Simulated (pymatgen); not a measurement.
# MnFeP: X-ray and neutron lines compared

MnFeP in the orthorhombic space group Pnma, with a = 5.787 Å, b = 3.517 Å and c = 6.620 Å (computed by DFT). Both patterns were computed from this one structure by kinematic theory, for X-rays of 0.6199 Å and neutrons of 1.909 Å (nuclear scattering alone). The axis d doesn’t depend on the wavelength, so lines of the same planes stand at the same place.

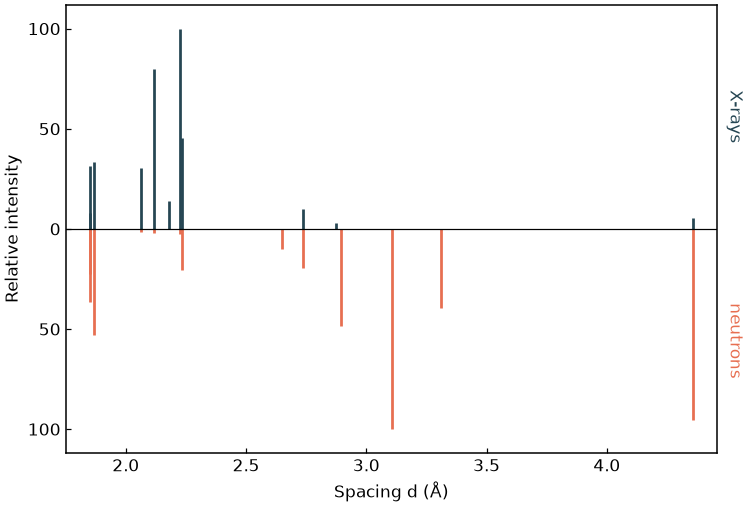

In the range that both cover, (112) (d = 2.225 Å) is the strongest line with X-rays and (011) (d = 3.106 Å) with neutrons. (101) goes from 5 % with X-rays to 95 % with neutrons. (112) goes from 100 % with X-rays to 2 % with neutrons. X-rays scatter from electrons, so Fe with 26 of them outweighs P with 15, and the atoms' scattering falls off towards small d. Neutrons scatter from nuclei, without such a fall-off, and with scattering lengths that have nothing to do with the number of electrons: 9.4 fm for Fe, −3.7 fm for Mn and 5.1 fm for P. The negative sign of Mn means a phase opposite to that of the other nuclei. The X-ray pattern was computed with B factors of 1.6 to 1.9 Å², the neutron pattern with the atoms at rest. Both patterns are scaled to their strongest line in the range shown; lines under about 2 % are missing. The structure is taken as given: this run doesn't tell whether it is the form that the compound takes at room conditions.

Measured cost of the runs behind these results (pymatgen, MnFeP), all on 1 thread of Arm Neoverse V2, shared host:

| run | wall time |
| --- | --- |
| X-ray powder pattern | 1.2 s |
| neutron powder pattern | 1.3 s |
